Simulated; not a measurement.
# Ti5Al2C3: melt and quench, part 2 of 3

Aim: for Ti5Al2C3, follow a random packing through a hot liquid and a fast quench, and see what structure it leaves.

DFT PBEsol, scalar-relativistic, plane waves, PAW. Earlier steps stand in the parts before.

## (3) Full relaxation

input.yaml: that of step 2 with these lines changed.

```diff
@@ -19,3 +19,3 @@
 kpoints:
-  mp_grid: { grid: [6, 6, 6] }
+  mp_grid: { grid: [12, 12, 12] }
 hamiltonian:
@@ -28 +28,10 @@
   eigenvalues: true
+  write_density: true
+  write_potential: true
+  elf: true
+  volumetric_format: npy
+relax:
+  adjacent_minimum: "off"
+  f_tol: 0.01
+  max_steps: 80
+  cell: { stress_tol: 0.05 }
```

Run with:

```console
dft run input.yaml --threads 2 --pin off --max-ram 5120MiB --backend cpu --events-out ev --progress --plain --runs-dir out
```

Output:

```text
Warning: RAYON_NUM_THREADS=2 ignored (pool sized by the plan → 2); use --threads N
basis.fft_grid_basis auto: the FFT boxes are laid along the combinations [[1, -1, 0], [0, 1, 0], [0, -1, 1]] of the cell's own vectors, 3.073, 16.303 and 3.073 Å long. The dense box has 24×120×24 points. Along the cell's own vectors, as sized, it would have 120×120×120, 25.00 times as many. Of the 12 symmetry operations that the crystal satisfies within crystal.symmetry.tolerance (time reversal apart; of a slab, those that keep its plane) the dense box along the cell's own vectors carries 12, and the one as laid loses 8 of those. basis.fft_grid_basis: typed keeps the cell's own vectors: state it where this run's energies or levels are differenced outside the engine with another run's, or held beside a run that keeps those vectors. Those combinations have planes normal to reciprocal vector 3, as the cell's own vectors have. Each planar average written beside output.write_density, output.write_potential has a row for each plane of the box: 24. The volumetric files lie along those combinations, not along the cell's own vectors: a cube or XSF file states them, and fields.json those of NumPy files.
Engine: dft, x86_64-unknown-linux-gnu
Pseudopotentials: kind: paw
Pseudopotential: Ti, paw, valence charge 12, recommended cutoff 420 eV (normal), Ti.paw
Pseudopotential: Al, paw, valence charge 3, recommended cutoff 420 eV (normal), Al.paw
Pseudopotential: C, paw, valence charge 4, recommended cutoff 420 eV (normal), C.paw
Functional definition: PBEsol
  exchange = pbesol_x
  correlation = pbesol_c
Crystal: 10 atoms, lattice volume = 132.549 Å³
Basis set: ecut = 420 eV, 2575 PW (Γ), FFT grids on a1−a2, a2, −a2+a3, exchange–correlation on 48×240×48 points (8 copies of the dense FFT grid, shifted against one another)
Bands: 49, of which v1, the nominal top of the filled ones, is band 39 counted from 1 (38 counted from 0)
Symmetry: 12 space group operations
Space group: R-3m (ITA 166), of the structure as read, at distance tolerance 5.1e-5 Å
k-points: 189 of 1728
Non-local potential: Ti, projectors of the file, l = 0: 3, l = 1: 2, l = 2: 3, l = 3: 1
Non-local potential: Al, projectors of the file, l = 0: 2, l = 1: 2, l = 2: 1
Non-local potential: C, projectors of the file, l = 0: 2, l = 1: 2, l = 2: 1
PAW form: soft (Blöchl's): semilocal exchange-correlation on the pseudo side does not see the compensation charge
PAW frozen core: Ti, regenerated for the run's functional, and the local potential with it (the file was generated under x = pbe(κ = 0.804, μ = 0.2195149727645171), c = pbe(β = 0.06672455060314922))
PAW frozen core: Al, regenerated for the run's functional, and the local potential with it (the file was generated under x = pbe(κ = 0.804, μ = 0.2195149727645171), c = pbe(β = 0.06672455060314922))
PAW frozen core: C, regenerated for the run's functional, and the local potential with it (the file was generated under x = pbe(κ = 0.804, μ = 0.2195149727645171), c = pbe(β = 0.06672455060314922))
PAW one-centre angular grid: Ti, 590 points (default); XC on 64 Gauss nodes
PAW one-centre angular grid: Al, 110 points (default); XC on 64 Gauss nodes
PAW one-centre angular grid: C, 110 points (default); XC on 64 Gauss nodes
Initial density: superposition of atomic densities (neutral atoms: chi_scale 0, normalization atom), corrected by the library's trained network
Initial wavefunctions: pseudopotential atomic-orbital guess
Functional: x = pbesol(κ = 0.804, μ = 0.12345679012345678), c = pbesol(β = 0.046)
SCF iter   1: F=—  HF=-14166.686932 eV  |F-HF|=—  |Δ(HF+E_count)|=         —  Δρ=6.00e-3  dr2=5.55e-2  ethr=1.77e-3  ⟨swp⟩=5.1  Hψ=36752  notcnv=0  defer=16
preconditioner: auto → Kerker (q_TF=auto, 2.498 Å⁻¹)  [metal: Δε(μ)=0.004 eV  Ē_g=5.669 eV  σ=0.100 eV  W_gap=0.02  n_scr=36 (ndim 8)  ℏωp=19.9 eV  f_vac=0.000  D(μ)=3.97/eV (n_scr^D=12)]
SCF iter   2: F=—  HF=-14166.674475 eV  |F-HF|=—  |Δ(HF+E_count)|=   1.25e-2  Δρ=2.77e-3  dr2=1.34e-2  ethr=7.12e-5  ⟨swp⟩=2.9  Hψ=15182  notcnv=0  defer=452
SCF iter   3: F=—  HF=-14166.671537 eV  |F-HF|=—  |Δ(HF+E_count)|=   2.94e-3  Δρ=4.63e-4  dr2=5.33e-4  ethr=1.72e-5  ⟨swp⟩=2.0  Hψ=12072  notcnv=0  defer=452
SCF iter   4: F=—  HF=-14166.671490 eV  |F-HF|=—  |Δ(HF+E_count)|=   4.71e-5  Δρ=1.73e-4  dr2=1.41e-4  ethr=6.84e-7  ⟨swp⟩=2.0  Hψ=10695  notcnv=0  defer=452
SCF iter   5: F=—  HF=-14166.671473 eV  |F-HF|=—  |Δ(HF+E_count)|=   1.70e-5  Δρ=4.04e-5  dr2=1.23e-5  ethr=1.81e-7  ⟨swp⟩=2.1  Hψ=11200  notcnv=0  defer=452
SCF iter   6: F=—  HF=-14166.671398 eV  |F-HF|=—  |Δ(HF+E_count)|=   7.47e-5  Δρ=1.77e-5  dr2=7.88e-7  ethr=1.58e-8  ⟨swp⟩=2.0  Hψ=11446  notcnv=0  defer=454
SCF iter   7: F=—  HF=-14166.671398 eV  |F-HF|=—  |Δ(HF+E_count)|=   9.06e-8  Δρ=5.86e-6  dr2=1.87e-7  ethr=1.28e-10  ⟨swp⟩=13.8  Hψ=60228  notcnv=0
SCF iter   8: F=-14166.671398 eV  HF=-14166.671398 eV  |F-HF|=1.73e-8  |Δ(HF+E_count)|=   1.23e-8  Δρ=1.12e-6  dr2=1.84e-8  ethr=1.28e-10  ⟨swp⟩=7.0  Hψ=45798  notcnv=0
SCF 1 converged in 8 iterations: F = -14166.671398 eV  dr2 = 1.84e-8
relax step   1: F+E_penalty+E_count = -14166.67139791 eV  Δ(F+E_penalty+E_count) = +0.000e0 eV  max|allowed force component| = 1.838e-1 eV/Å  Δτ_max = 0.0000 Å  P = -4.328 GPa  Ω = 132.549 Å³  (8 SCF iters, dr2 threshold 1.00e-7 eV, accepted)
Crystal: 10 atoms, lattice volume = 127.755 Å³
Basis set: ecut = 420 eV, 2459 PW (Γ), FFT grids on a1−a2, a2, −a2+a3, exchange–correlation on 48×240×48 points (8 copies of the dense FFT grid, shifted against one another)
Initial density: handed on by an earlier stage of this run
Initial wavefunctions: those handed on with the density
iter 1 solved again at ethr=5.32e-4 eV; its pass at ethr=3.10e-3 eV (dr2=4.15e-1 eV) is discarded
SCF iter   1: F=—  HF=-14166.730511 eV  |F-HF|=—  |Δ(HF+E_count)|=         —  Δρ=6.24e-3  dr2=4.15e-1  ethr=5.32e-4  ⟨swp⟩=1.3  Hψ=45543  notcnv=0  defer=4
preconditioner: auto → Kerker (q_TF=auto, 2.513 Å⁻¹)  [metal: Δε(μ)=0.012 eV  Ē_g=5.789 eV  σ=0.100 eV  W_gap=0.07  n_scr=36 (ndim 8)  ℏωp=20.3 eV  f_vac=0.000  D(μ)=3.61/eV (n_scr^D=10)]
SCF iter   2: F=—  HF=-14166.716199 eV  |F-HF|=—  |Δ(HF+E_count)|=   1.43e-2  Δρ=2.57e-3  dr2=1.89e-1  ethr=5.32e-4  ⟨swp⟩=2.1  Hψ=10173  notcnv=0  defer=2
SCF iter   3: F=—  HF=-14166.709796 eV  |F-HF|=—  |Δ(HF+E_count)|=   6.40e-3  Δρ=1.36e-3  dr2=3.71e-2  ethr=2.42e-4  ⟨swp⟩=1.1  Hψ=9362  notcnv=0  defer=3
SCF iter   4: F=—  HF=-14166.708200 eV  |F-HF|=—  |Δ(HF+E_count)|=   1.60e-3  Δρ=6.57e-4  dr2=1.94e-3  ethr=4.75e-5  ⟨swp⟩=1.6  Hψ=9428  notcnv=0  defer=3
SCF iter   5: F=—  HF=-14166.707980 eV  |F-HF|=—  |Δ(HF+E_count)|=   2.19e-4  Δρ=2.58e-4  dr2=2.46e-4  ethr=2.49e-6  ⟨swp⟩=2.0  Hψ=12446  notcnv=0  defer=3
SCF iter   6: F=—  HF=-14166.707862 eV  |F-HF|=—  |Δ(HF+E_count)|=   1.18e-4  Δρ=4.88e-5  dr2=3.72e-6  ethr=3.15e-7  ⟨swp⟩=2.1  Hψ=11434  notcnv=0  defer=11
SCF iter   7: F=-14166.707861 eV  HF=-14166.707861 eV  |F-HF|=6.55e-7  |Δ(HF+E_count)|=   9.17e-7  Δρ=1.29e-5  dr2=7.13e-7  ethr=1.28e-9  ⟨swp⟩=14.5  Hψ=64223  notcnv=0
SCF 2 converged in 7 iterations: F = -14166.707861 eV  dr2 = 7.13e-7
  Residual-converged pass: ⟨swp⟩=1.0  Hψ=10021  notcnv=0  max |occ|·‖R‖ = 7.1e-9 eV (tolerance 1.0e-8 eV)  dr2=7.13e-7  dr2_onsite=2.70e-8  max |Δocc| = 2.1e-10
relax step   2: F+E_penalty+E_count = -14166.70786064 eV  Δ(F+E_penalty+E_count) = -3.646e-2 eV  max|allowed force component| = 2.289e-1 eV/Å  Δτ_max = 0.0366 Å  P = +1.039 GPa  Ω = 127.755 Å³  energy of the carried Pulay correction = +4.049e-3 eV  (7 SCF iters, dr2 threshold 1.00e-6 eV, accepted)
Crystal: 10 atoms, lattice volume = 129.164 Å³
Basis set: ecut = 420 eV, 2495 PW (Γ), FFT grids on a1−a2, a2, −a2+a3, exchange–correlation on 48×240×48 points (8 copies of the dense FFT grid, shifted against one another)
iter 1 solved again at ethr=2.02e-4 eV; its pass at ethr=3.10e-3 eV (dr2=1.57e-1 eV) is discarded
SCF iter   1: F=—  HF=-14166.731049 eV  |F-HF|=—  |Δ(HF+E_count)|=         —  Δρ=3.69e-3  dr2=1.59e-1  ethr=2.02e-4  ⟨swp⟩=1.2  Hψ=42349  notcnv=0
preconditioner: auto → Kerker (q_TF=auto, 2.508 Å⁻¹)  [metal: Δε(μ)=0.005 eV  Ē_g=5.756 eV  σ=0.100 eV  W_gap=0.03  n_scr=36 (ndim 8)  ℏωp=20.1 eV  f_vac=0.000  D(μ)=3.92/eV (n_scr^D=10)]
SCF iter   2: F=—  HF=-14166.725351 eV  |F-HF|=—  |Δ(HF+E_count)|=   5.70e-3  Δρ=1.93e-3  dr2=6.89e-2  ethr=2.02e-4  ⟨swp⟩=1.0  Hψ=9261  notcnv=0
SCF iter   3: F=—  HF=-14166.721561 eV  |F-HF|=—  |Δ(HF+E_count)|=   3.79e-3  Δρ=4.53e-4  dr2=4.57e-3  ethr=8.84e-5  ⟨swp⟩=1.1  Hψ=9272  notcnv=0
SCF iter   4: F=—  HF=-14166.721324 eV  |F-HF|=—  |Δ(HF+E_count)|=   2.38e-4  Δρ=2.76e-4  dr2=3.65e-4  ethr=5.86e-6  ⟨swp⟩=1.5  Hψ=9421  notcnv=0
SCF iter   5: F=—  HF=-14166.721209 eV  |F-HF|=—  |Δ(HF+E_count)|=   1.15e-4  Δρ=9.77e-5  dr2=4.14e-5  ethr=4.68e-7  ⟨swp⟩=2.0  Hψ=12402  notcnv=0
SCF iter   6: F=—  HF=-14166.721206 eV  |F-HF|=—  |Δ(HF+E_count)|=   2.66e-6  Δρ=2.88e-5  dr2=5.61e-6  ethr=5.31e-8  ⟨swp⟩=1.9  Hψ=10615  notcnv=0  defer=1
SCF iter   7: F=-14166.721205 eV  HF=-14166.721206 eV  |F-HF|=3.64e-7  |Δ(HF+E_count)|=   3.38e-7  Δρ=9.41e-6  dr2=3.94e-7  ethr=1.28e-9  ⟨swp⟩=13.3  Hψ=61922  notcnv=0
the search or the solves at the SCF's close seem to have found levels that the self-consistency loop had missed (the run counts 4). By its estimate they hold under 1e-12 electrons; where the run keeps them, the occupations were computed again with them
SCF 3 converged in 7 iterations: F = -14166.721205 eV  dr2 = 3.94e-7
relax step   3: F+E_penalty+E_count = -14166.72120533 eV  Δ(F+E_penalty+E_count) = -1.334e-2 eV  max|allowed force component| = 2.072e-2 eV/Å  Δτ_max = 0.0291 Å  P = -0.075 GPa  Ω = 129.164 Å³  energy of the carried Pulay correction = +2.843e-3 eV  (7 SCF iters, dr2 threshold 1.00e-6 eV, accepted)
[... 10 lines left out ...]
relax step   4: F+E_penalty+E_count = -14166.72142545 eV  Δ(F+E_penalty+E_count) = -2.201e-4 eV  max|allowed force component| = 8.301e-3 eV/Å  Δτ_max = 0.0011 Å  P = -0.028 GPa  Ω = 129.126 Å³  energy of the carried Pulay correction = +2.876e-3 eV  (6 SCF iters, dr2 threshold 9.96e-8 eV, accepted)
[... 11 lines left out ...]
relax step   5: F+E_penalty+E_count = -14166.72145584 eV  Δ(F+E_penalty+E_count) = -3.039e-5 eV  max|allowed force component| = 2.742e-3 eV/Å  Δτ_max = 0.0003 Å  P = -0.003 GPa  Ω = 129.109 Å³  energy of the carried Pulay correction = +2.890e-3 eV  (6 SCF iters, dr2 threshold 2.68e-8 eV, accepted)
Initial wavefunctions: pseudopotential atomic-orbital guess (no wavefunctions were taken with the density)
iter 1 solved again at ethr=7.96e-8 eV; its pass at ethr=3.10e-3 eV (dr2=6.21e-5 eV) is discarded
SCF iter   1: F=—  HF=-14166.718882 eV  |F-HF|=—  |Δ(HF+E_count)|=         —  Δρ=6.88e-5  dr2=1.19e-6  ethr=7.96e-8  ⟨swp⟩=3.2  Hψ=57494  notcnv=0
preconditioner: auto → Kerker (q_TF=auto, 2.509 Å⁻¹)  [metal: Δε(μ)=0.004 eV  Ē_g=5.754 eV  σ=0.100 eV  W_gap=0.02  n_scr=36 (ndim 8)  ℏωp=20.1 eV  f_vac=0.000  D(μ)=3.94/eV (n_scr^D=12)]
SCF iter   2: F=—  HF=-14166.718859 eV  |F-HF|=—  |Δ(HF+E_count)|=   2.22e-5  Δρ=3.56e-5  dr2=2.25e-7  ethr=1.52e-9  ⟨swp⟩=2.0  Hψ=12408  notcnv=0
SCF iter   3: F=—  HF=-14166.718860 eV  |F-HF|=—  |Δ(HF+E_count)|=   2.69e-7  Δρ=6.70e-6  dr2=8.50e-9  ethr=2.88e-10  ⟨swp⟩=2.0  Hψ=11847  notcnv=0
SCF iter   4: F=—  HF=-14166.718860 eV  |F-HF|=—  |Δ(HF+E_count)|=   8.73e-9  Δρ=4.19e-7  dr2=2.45e-10  ethr=1.09e-11  ⟨swp⟩=2.0  Hψ=12584  notcnv=0
iter 5 did not close the SCF: its close was put off for the readings that it lacked (scf_convergence_deferred on its scf_iter line)
SCF iter   5: F=-14166.718860 eV  HF=-14166.718860 eV  |F-HF|=5.82e-11  |Δ(HF+E_count)|=  3.64e-11  Δρ=7.90e-8  dr2=6.02e-11  ethr=1.00e-12  ⟨swp⟩=1.4  Hψ=9341  notcnv=0
SCF iter   6: F=-14166.718860 eV  HF=-14166.718860 eV  |F-HF|=1.82e-12  |Δ(HF+E_count)|=    0.00e0  Δρ=3.87e-8  dr2=5.69e-12  ethr=1.00e-12  ⟨swp⟩=5.1  Hψ=37551  notcnv=0
SCF 6 converged in 6 iterations: F = -14166.718860 eV  dr2 = 5.69e-12
relax step   6: F+E_penalty+E_count = -14166.71885960 eV  Δ(F+E_penalty+E_count) = +2.596e-3 eV  max|allowed force component| = 2.778e-3 eV/Å  Δτ_max = 0.0000 Å  P = -0.030 GPa  Ω = 129.109 Å³  stress off target by 3.06e-2 GPa  SCF on the basis re-selected at this cell (its energy is not comparable with the rows above)  (6 SCF iters)
basis re-selected at this cell: Δ(F+E_penalty+E_count) = +2.596e-3 eV, ΔP = -0.027 GPa vs the last step (what re-selecting the basis moved, of the pressure what is left beyond the Pulay correction that the steps carried, after the strain that the cell walked since its last selection, with what the two solves' SCF thresholds leave and, on support functions, any second-order correction that the steps lacked; it is no measure of the basis error at this ecutwfc). This SCF's stress stands 3.06e-2 GPa from its target on what of the cell is left free (relax.cell.stress_tol is 5.00e-2 GPa) and its largest allowed force component is 2.78e-3 eV/Å (relax.f_tol is 1.00e-2 eV/Å): within both
SCF converged after 6 iterations
Free energy (F): -14166.718860 eV
Harris-Foulkes:  -14166.718860 eV  (|F-HF|=1.82e-12)
Internal energy: -14166.699146 eV  (E = F + TS)
E sigma→0 (E₀):  -14166.709003 eV
Entropy (-TS):   -0.019714 eV (-1.971 meV/atom)
Fermi energy:    12.148278 eV
--- Per-component energies (eV) ---
  E_band       = -738.328195
  E_kinetic    = 1682.860011
  E_local      = -7561.285009  (includes V_loc(G=0)·N_el)
  E_nonlocal   = 139.534147
  E_hartree    = 3364.704501
  E_xc         = -713.343256
  E_vxc        = -854.441540  (∫ρ·V_xc dr)
  E_paw        = -6304.218055  (= ΣΔE_a)
  E_vpaw       = -874.405590  (= ΣTr[D̂ρ^β])
  E_aug_tail   = 0.000602  (compensation charges beyond the density's cutoff)
  E_ewald      = -4775.750589
  E_core_change = 0.798501  (= ΣΔE_core)
  E_smearing   = -0.019714  (= −TS)
  E_closure    = -0.000000  (closes the sum)
  Σ components = -14166.718860   (vs F -14166.718860, Δ=0.00e0)
--- Forces (eV/Å), atoms counted from 1 ---
  atom   1  Ti     0.00000000     0.00000000    -0.00000000
  atom   2  Ti    -0.00000000     0.00000000     0.00224812
  atom   3  Ti    -0.00000000     0.00000000     0.00057134
  atom   4  Ti     0.00000000    -0.00000000    -0.00057134
  atom   5  Ti     0.00000000    -0.00000000    -0.00224812
  atom   6  Al    -0.00000000     0.00000000     0.00039568
  atom   7  Al     0.00000000    -0.00000000    -0.00039568
  atom   8  C     -0.00000000     0.00000000     0.00277840
  atom   9  C      0.00000000    -0.00000000    -0.00277840
  atom  10  C     -0.00000000     0.00000000     0.00000000
  max |Σ_I F_I| component: 1.70e-29 eV/Å
--- Stress (GPa, compression-positive) ---
       -0.030590       0.000000       0.000000
        0.000000      -0.030590       0.000000
        0.000000       0.000000      -0.030128
  P = ⅓ Tr σ = -0.0304 GPa (-0.304 kbar)
--- Band table (eV; the first three rows and the last of 189) ---
  k-point 0: bands = ["-44.0856", "-44.0629", "-44.0315", "-43.9944", "-43.9822", "-20.7673", "-20.7276", "-20.5113", "-20.3056", "-20.2566", "-20.2566", "-20.2561", "-20.2150", "-20.2150", "-20.2138", "-20.2138", "-20.1930", "-20.1930", "-20.1601", "-20.1601", "0.3235", "1.0176", "1.8173", "4.4248", "4.5414", "6.7556", "7.1742", "9.1917", "9.4126", "9.4126", "9.8258", "9.8258", "10.1378", "10.6736", "10.6736", "10.9419", "12.6867", "12.8928", "12.8928", "12.8946", "13.0874", "13.0874", "13.9845", "13.9845", "14.0550", "14.0550", "14.0582", "14.0582", "14.9189"]
  k-point 1: bands = ["-44.0807", "-44.0582", "-44.0279", "-43.9921", "-43.9799", "-20.7570", "-20.7200", "-20.5132", "-20.3174", "-20.2852", "-20.2698", "-20.2670", "-20.2328", "-20.2266", "-20.2248", "-20.2199", "-20.2145", "-20.1950", "-20.1823", "-20.1622", "0.4461", "1.1144", "1.8778", "4.5487", "4.6668", "6.8964", "7.3101", "8.9556", "9.4604", "9.4794", "9.6155", "9.8469", "10.1412", "10.5900", "10.6444", "10.9494", "12.6445", "12.7128", "12.8883", "12.9624", "12.9898", "13.1774", "13.6173", "13.8323", "13.8664", "14.0162", "14.1698", "14.2328", "14.9722"]
  k-point 2: bands = ["-44.0671", "-44.0452", "-44.0182", "-43.9862", "-43.9739", "-20.7292", "-20.7000", "-20.5260", "-20.3686", "-20.3550", "-20.3256", "-20.2932", "-20.2770", "-20.2649", "-20.2497", "-20.2390", "-20.2380", "-20.2366", "-20.2023", "-20.1700", "0.7924", "1.3797", "2.0301", "4.9220", "5.0358", "7.2852", "7.6751", "8.6966", "8.9570", "9.5676", "9.5733", "9.7814", "9.8849", "10.5583", "10.6495", "11.0055", "12.1530", "12.3507", "12.6242", "13.0990", "13.1244", "13.2658", "13.4022", "13.6150", "13.8827", "14.0640", "14.1659", "14.3150", "15.0666"]
  k-point 188: bands = ["-44.0856", "-44.0629", "-44.0315", "-43.9944", "-43.9822", "-20.7673", "-20.7276", "-20.5113", "-20.3056", "-20.2566", "-20.2566", "-20.2561", "-20.2150", "-20.2150", "-20.2138", "-20.2138", "-20.1930", "-20.1930", "-20.1601", "-20.1601", "0.3240", "1.0149", "1.8218", "4.3058", "4.6886", "6.5630", "7.4088", "8.9899", "9.4125", "9.4125", "9.8258", "9.8258", "10.5888", "10.5986", "10.6736", "10.6736", "12.7665", "12.8357", "12.8930", "12.8930", "13.0870", "13.0870", "13.9877", "13.9877", "14.0378", "14.0378", "14.0731", "14.0731", "14.9146"]
--- Relaxed structure (5 steps of the walk, 5 accepted, 1 SCFs on fresh bases) ---
  F+E_penalty+E_count = -14166.71885960 eV   max|allowed force component| = 2.778e-3 eV/Å   (the final SCF, on the basis selected at the relaxed cell)
  cell:  # Å, volume = 129.1088 Å³
    - [1.522794900463952, 0.879186045719987, 16.072459691804042]
    - [-1.522794900463952, 0.879186045719987, 16.072459691804042]
    - [9.249179839820993e-34, -1.758372091390376, 16.072459691806756]
  atoms:
    - { symbol: Ti, position: [0.5, 0.5, 0.5000000000000001] }
    - { symbol: Ti, position: [0.7846245844116457, 0.7846245844116457, 0.784624584411646] }
    - { symbol: Ti, position: [0.6902151029006603, 0.6902151029006603, 0.6902151029006605] }
    - { symbol: Ti, position: [0.30978489709933954, 0.30978489709933954, 0.3097848970993396] }
    - { symbol: Ti, position: [0.21537541558835419, 0.21537541558835419, 0.21537541558835424] }
    - { symbol: Al, position: [0.5960870106935804, 0.5960870106935804, 0.5960870106935804] }
    - { symbol: Al, position: [0.4039129893064195, 0.4039129893064195, 0.40391298930641956] }
    - { symbol: C, position: [0.8598921381248177, 0.8598921381248177, 0.8598921381248179] }
    - { symbol: C, position: [0.1401078618751822, 0.1401078618751822, 0.14010786187518223] }
    - { symbol: C, position: [-1.9735546811990893e-20, -1.9735546811991227e-20, -1.9735546812569556e-20] }
```

Run time: 8.8 min. Hardware: 2 threads of AMD EPYC (Zen 3), shared host; peak memory 1.1 GiB.

Relaxation path:

```csv
step,E - E(step 1) (eV/cell),largest force component (eV/Å),pressure (GPa),volume (Å³)
1,0.0000,0.1838,-4.33,132.55
2,-0.0365,0.2289,1.04,127.75
3,-0.0498,0.0207,-0.08,129.16
4,-0.0500,0.0083,-0.03,129.13
5,-0.0501,0.0027,0.00,129.11
6,-0.0475,0.0028,-0.03,129.11
```

Step 1 is the start. Step 6 repeats the geometry before it on a plane-wave basis chosen anew for that cell, so its energy need not be comparable with the rows above.

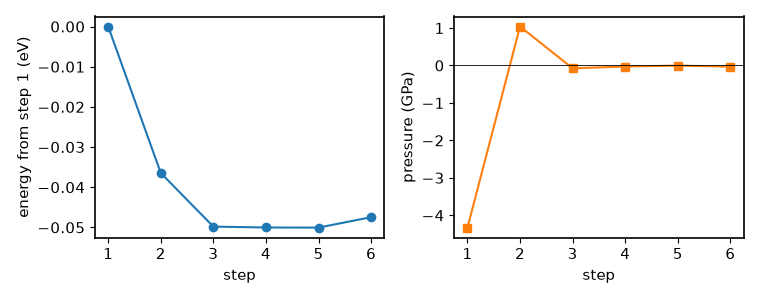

Energy and pressure along the relaxation.

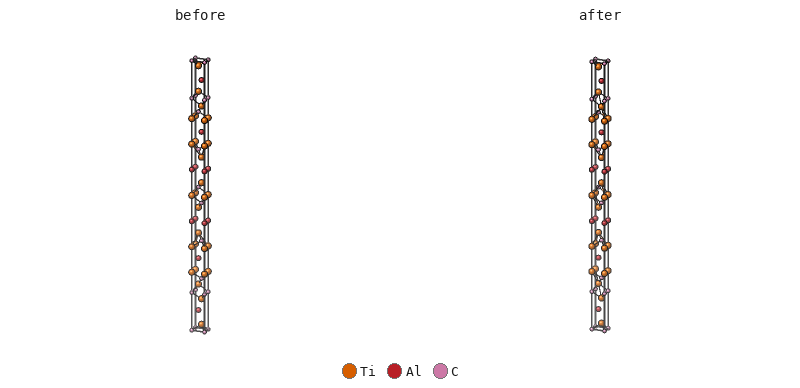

The structure before (left) and after (right) the relaxation, drawn at the same scale.

Lengths and angles in the start's conventional setting:

|  | before | after | change |
| --- | --- | --- | --- |
| a (Å) | 3.073 | 3.046 | -0.9 % |
| b (Å) | 3.073 | 3.046 | -0.9 % |
| c (Å) | 48.619 | 48.217 | -0.8 % |
| volume (Å³/atom) | 13.25 | 12.91 | -2.6 % |
| shortest distance (Å) | 2.068 | 2.057 | -0.5 % |
| space group (0.01 Å) | R-3m | R-3m | same |

The run keeps the 12 symmetry operations of the start, so it could not have lowered the symmetry.

The maps below are laid out on this run's own conventional cell (a, b, c = 3.046, 3.046, 48.217 Å).

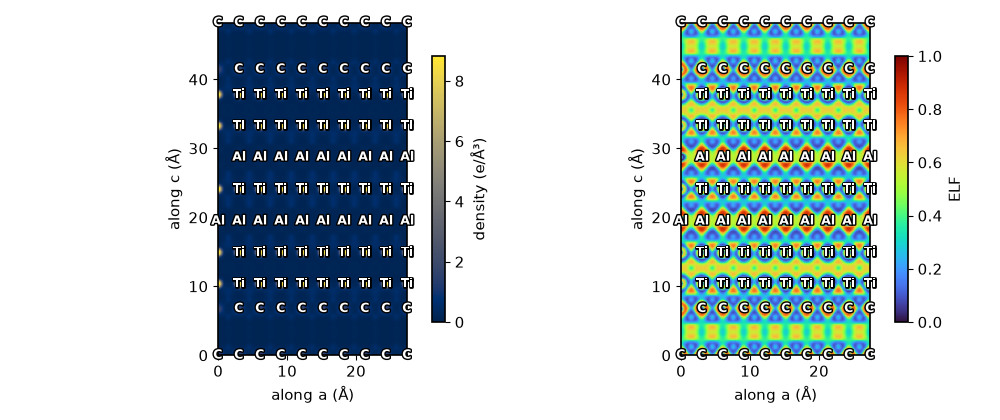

Density (left) and ELF (right) in a lattice plane of the grid's cell (edges 3.05 and 48.22 Å, at 0.000 of the third edge), which holds Ti and Al and C. Only atoms in the plane are labelled; the density scale stops at 8.83 e/Å³. Both are smooth fields of the valence electrons: close to the nuclei they are not physical.

Maxima of ELF outside the ion cores: 0.88 beside Al, off the lines to its neighbours, 1.2 Å from Al; 0.80 beside C, off the lines to its neighbours, 0.7 Å from C; 0.80 in the shell around C, 0.7 Å from C.

[end of part 2 of 3]
